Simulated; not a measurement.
**UCCSDT/3-21G run of NH (imidogen)**

What is the vertical ionisation energy of NH (imidogen) at UCCSDT/3-21G? 

Program for the calculation: unnamed code.

56 further runs of the same task are left out: 56 set aside as unsound or not needed.

**Experimental background.**

Q: What is the bond length?
A: The isotope-independent Born–Oppenheimer equilibrium distance is 103.606721 ± 0.000013 pm, derived from a Dunham analysis of rotational and ro-vibrational data for NH, ¹⁵NH, ND and ¹⁵ND [1].

Q: What are the rotational constants of ¹⁵ND?
A: Millimetre and submillimetre-wave spectroscopy of a discharge in ¹⁵N₂, D₂ and argon, in a cell cooled by liquid nitrogen, gives B₀ = 261083.4809 ± 0.0096 MHz and B₁ = 253597.797 ± 0.024 MHz, with 1σ statistical errors [1]. Zero-point motion places B₀ about 1.4 % below the equilibrium constant, as half the step from B₀ to B₁ shows.

Q: How large is the spin-spin splitting?
A: For ¹⁵ND in v = 0, the same spectra give the electron spin-spin parameter λ₀ = 27544.852 ± 0.022 MHz [1]; the zero-field splitting D is 2λ.

Q: What are the hyperfine constants?
A: In v = 0 of ¹⁵ND, the Fermi contact constants b_F are −26.519 ± 0.020 MHz for ¹⁵N and −10.062 ± 0.021 MHz for D, and the dipolar constants c are 95.154 ± 0.056 MHz and 14.236 ± 0.078 MHz [1]. The deuterium quadrupole coupling eQq is 0.271 ± 0.093 MHz [1], so its 1σ error is about a third of the value.

Q: Where does NH emit?
A: A peak at 336.0 nm in the optical emission of an Ar/H₂/N₂ hollow cathode discharge is attributed, with reference to earlier work, to the A ³Π–X ³Σ⁻ band [2]. It is the position of an emission band, not a vertical excitation energy.

Sources

[1] "The rotational spectrum of $^{15}$ND. Isotopic-independent Dunham-type analysis of the imidogen radical" (2018, arXiv:1811.02370)
[2] "Generation of Ammonia in a Pulsed Hollow Cathode Discharge Operated in an Ar/H2/N2 Gas Mixture Detected by Fourier Transform Infrared" (2024, doi:10.1021/acssuschemeng.4c08054)

This is context; the session makes no direct comparison.

## Step 1: Starting point

NH: 2 atoms, total charge 0, spin state triplet. As SMILES, `[NH]`. Geometry: the measured bond length.

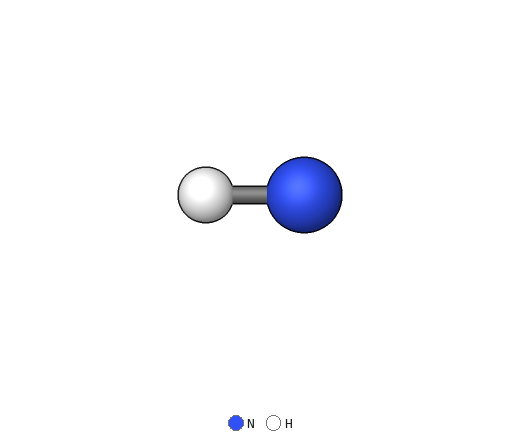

The structure, seen from a chosen angle (nitrogen blue, hydrogen white).

## Step 2: A single-point energy at UCCSDT/3-21G

Contents of in.yaml:

```yaml
crystal:
  periodic: [false, false, false]
  atoms:
    - {symbol: "N", position_ang: [0.000000, 0.000000, 0.000000]}
    - {symbol: H, position_ang: [0.000000, 0.000000, 1.036210]}
basis:
  gaussian: {orbitals: 3-21G.json}
magnetization: {spin_polarized: true, initial_magnetization: 2}
correlation: {method: ccsdt, frozen_orbitals: {H: 0, "N": 1}}
accuracy: high
scf: {omitted_lower_state_checks: [cluster_reference, increment]}
```

The basis set 3-21G is read from a file made from the Basis Set Exchange's data (not shown).

Started as:

```sh
$ dft run in.yaml --threads 1 --pin off --max-ram 2610MiB --events-out events.jsonl --progress --plain --runs-dir runs
```

The program printed, cut to the lines that bear on the results:

```text
Warning: RAYON_NUM_THREADS=1 ignored (pool sized by the plan → 1); use --threads N
Functional definition: HF
  name "HF"
[...]
210 factors; integrals over basis functions are off by at most 6.8e-9 eV
[...]
mean field -1487.35203820 eV, -54.6591792403 hartree, gradient 9.1e-9 eV, S^2 2.011756; 0 other end points of the search recorded, 0 dependent functions left out
1 core orbitals not correlated: weight in the atoms' cores, before any rotation towards them, 1.000 or more for the frozen orbitals, at most 0.000 for the correlated occupied ones
reference -1487.35203820 eV, -54.6591792403 hartree; 4, 2 occupied and 6, 8 virtual orbitals, 210 factors
second order -1.46767288 eV of doubles, -0.00000000 eV of singles
cycle   1  -1.68186065 eV  change   -2.1e-1 eV  update   2.9e-2
[...]
cycle  21  -1.78890380 eV  change  -2.3e-10 eV  update  1.3e-10
Total energy: -1489.14094200 eV, -54.7249202424 hartree
Checks for a lower state left out: cluster_reference, increment
```

Run time: 0.66 s. Hardware: 1 thread of Arm Neoverse V1, shared host.

## Step 3: The doublet cation

Contents of in.yaml:

```yaml
crystal:
  periodic: [false, false, false]
  atoms:
    - {symbol: N, position_ang: [0.000000, 0.000000, 0.000000]}
    - {symbol: H, position_ang: [0.000000, 0.000000, 1.036210]}
basis:
  gaussian:
    orbitals: 3-21G.json
correlation:
  method: ccsdt
  frozen_orbitals: {H: 0, "N": 1}
total_charge: 1
scf:
  omitted_lower_state_checks: [cluster_reference, increment]
accuracy: high
magnetization:
  spin_polarized: true
  initial_magnetization: 1
```

The basis set 3-21G is read from a file made from the Basis Set Exchange's data (not shown).

Started as:

```sh
$ dft run in.yaml --threads 1 --pin off --max-ram 2610MiB --events-out events.jsonl --progress --plain --runs-dir runs
```

The program printed, cut to the lines that bear on the results:

```text
Warning: RAYON_NUM_THREADS=1 ignored (pool sized by the plan → 1); use --threads N
[... 2 set-up lines as earlier in the session ...]
[...]
209 factors; integrals over basis functions are off by at most 6.8e-9 eV
[...]
mean field -1474.76235974 eV, -54.1965170908 hartree, gradient 2.3e-8 eV, S^2 1.191445; 7 other end points of the search recorded, 0 dependent functions left out
1 core orbitals not correlated: weight in the atoms' cores, before any rotation towards them, 1.000 or more for the frozen orbitals, at most 0.000 for the correlated occupied ones
reference -1474.76235974 eV, -54.1965170908 hartree; 3, 2 occupied and 7, 8 virtual orbitals, 209 factors
second order -1.16800656 eV of doubles, -0.00000000 eV of singles
cycle   1  -1.42559256 eV  change   -2.6e-1 eV  update   4.0e-2
[...]
cycle  38  -1.70625555 eV  change   1.1e-10 eV  update  9.1e-11
Total energy: -1476.46861529 eV, -54.2592208256 hartree
Checks for a lower state left out: cluster_reference, increment
```

Run time: 0.7 s. Hardware: 1 thread of Arm Neoverse V1, shared host.

## Step 4: Outcome

Level: UCCSDT/3-21G, 1 core orbital frozen.

```
                                                  quantity         value
                                  triplet NH: total energy  -54.72492 Eh
    triplet NH: correlation energy (1 core orbital frozen)     -65.7 mEh
             triplet NH: ⟨S²⟩ of the reference determinant         2.012
                                 triplet NH: T1 diagnostic         0.006
                              doublet cation: total energy  -54.25922 Eh
doublet cation: correlation energy (1 core orbital frozen)     -62.7 mEh
         doublet cation: ⟨S²⟩ of the reference determinant         1.191
                             doublet cation: T1 diagnostic         0.146
        vertical ionisation energy (to the doublet cation)     12.672 eV
```

In words: The vertical ionisation energy comes to 12.67 eV (292 kcal/mol). ⟨S²⟩ (doublet cation) is 1.19 where a pure doublet has 0.75: the reference is spin-contaminated. The T1 diagnostic (doublet cation) of 0.146 is above the customary mark for such species, so a single reference may not serve.
